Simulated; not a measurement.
A periodic structure is given below.

```cif
data_structure
_symmetry_space_group_name_H-M 'P 1'
_symmetry_Int_Tables_number 1
_cell_length_a 3.2679
_cell_length_b 3.2679
_cell_length_c 3.2679
_cell_angle_alpha 90.000
_cell_angle_beta 90.000
_cell_angle_gamma 90.000
_cell_volume 34.90
loop_
_atom_site_label
_atom_site_type_symbol
_atom_site_fract_x
_atom_site_fract_y
_atom_site_fract_z
_atom_site_occupancy
Sc1 Sc 0.50000 0.50000 0.50000 1
Pd1 Pd 0.00000 0.00000 0.00000 1
```

> Summarise the structure in words.

This is ScPd. It is primitive cubic, space group Pm-3m (No. 221). Prototype: caesium chloride (CsCl, B2) type. It has 2 atoms to the cell (1 Sc, 1 Pd). Sc is surrounded by eight Pd in a cubic arrangement at 2.83 Å. About every Pd there are eight Sc in a cubic arrangement at 2.83 Å. The bonds build a three-dimensional framework.

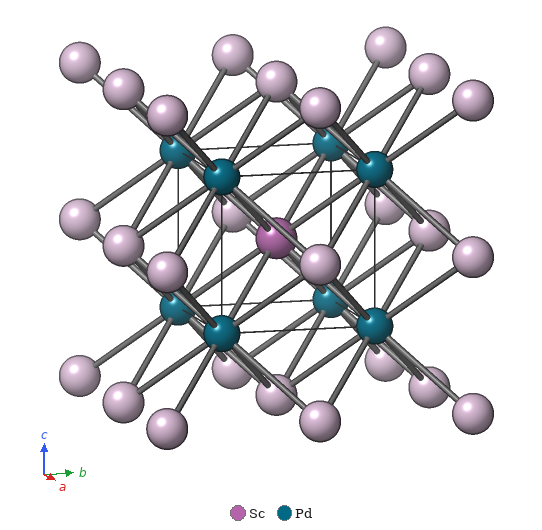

Crystal structure, ball-and-stick style, seen slightly off an axis. The conventional unit cell is outlined; an atom on or near a face, edge or corner is repeated at each equivalent position. Periodic images bonded to atoms of the box are shown as well, in fainter colours. Colours: scandium pink, palladium blue.

The initial geometry was a structure as deposited in the Crystallography Open Database. Earlier steps of the study may have refined or changed the cell and positions. The program was used for an electronic-structure calculation on it.

Cost: a run of the PBEsol single point behind this (2 atoms in its input) needed 3.7 s of wall time on one thread (processor not recorded). The program was a development build.
